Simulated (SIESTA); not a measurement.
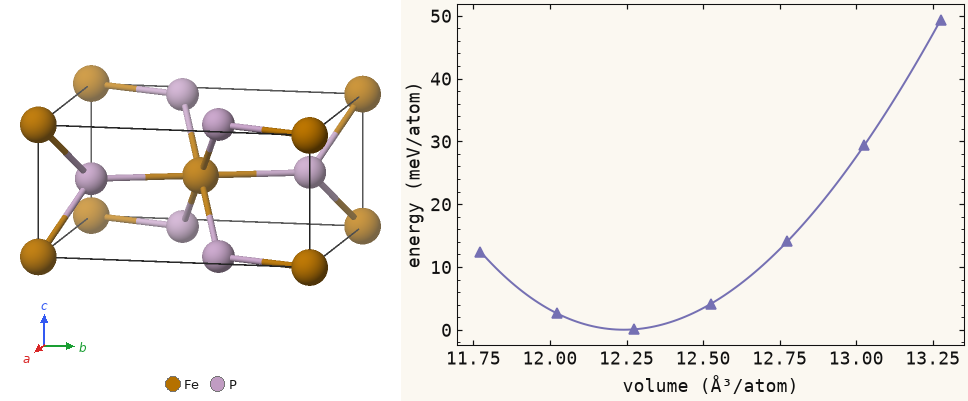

The picture above shows the energy against volume for FeP₂, space group Pnnm (No. 58). The conventional cell is drawn beside the plot.

The given structure:
```cif
data_structure
_symmetry_space_group_name_H-M 'P 1'
_symmetry_Int_Tables_number 1
_cell_length_a 4.9182
_cell_length_b 5.6270
_cell_length_c 2.7154
_cell_angle_alpha 90.000
_cell_angle_beta 90.000
_cell_angle_gamma 90.000
_cell_volume 75.15
loop_
_atom_site_label
_atom_site_type_symbol
_atom_site_fract_x
_atom_site_fract_y
_atom_site_fract_z
_atom_site_occupancy
Fe1 Fe 0.00000 0.00000 0.00000 1
Fe2 Fe 0.50000 0.50000 0.50000 1
P1 P 0.82900 0.63060 0.00000 1
P2 P 0.17100 0.36940 0.00000 1
P3 P 0.67100 0.13060 0.50000 1
P4 P 0.32900 0.86940 0.50000 1
```

Computed with SIESTA 5.4.2: DFT in numerical atomic orbitals with pseudopotentials, collinear spins; energies at scaled volumes of the given cell, shape and fractions fixed, counted from the fit's minimum, third-order Birch-Murnaghan fit. Level: LDA, collinear spin.

```
         setting                                                                     value
          k mesh                                                                     4×4×8
     occupations                                                               Fermi–Dirac
  smearing width                                                                   0.05 eV
      potentials  PseudoDojo 0.4 standard, converted to PSML, two zetas on semicore shells
program settings                                             basis DZP, mesh cutoff 800 Ry
```

This calculation gives: equilibrium volume 12.24 Å³/atom and bulk modulus 208 GPa.

Now the level changes from LDA to PBEsol. What happens?

The equilibrium volume rises from 12.24 to 12.49 Å³/atom (+2.0 %) and the bulk modulus falls from 208 to 200 GPa (−3.8 %).

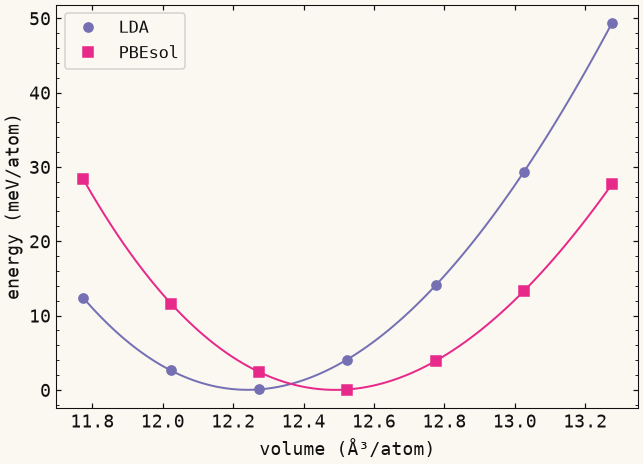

The two results together.

For both, limits of the calculation: mulliken charges of long orbitals; short basis over semicore shells; shape and atomic fractions are frozen while scaling, which makes layered, chain and framework solids too stiff.

V0 and the bulk modulus come from third-order Birch–Murnaghan fits.

Wall times with 6 atoms in the input, where recorded: LDA single point (6 runs), 4.9 to 5.9 min each; PBEsol single point (7 runs), 5.3 to 7 min each; LDA equation of state, 38 min; PBEsol equation of state, 41 min. They ran on one thread of Arm Neoverse V2. Each time covers all that its run computed. The hosts were shared with other jobs, which can slow a run.
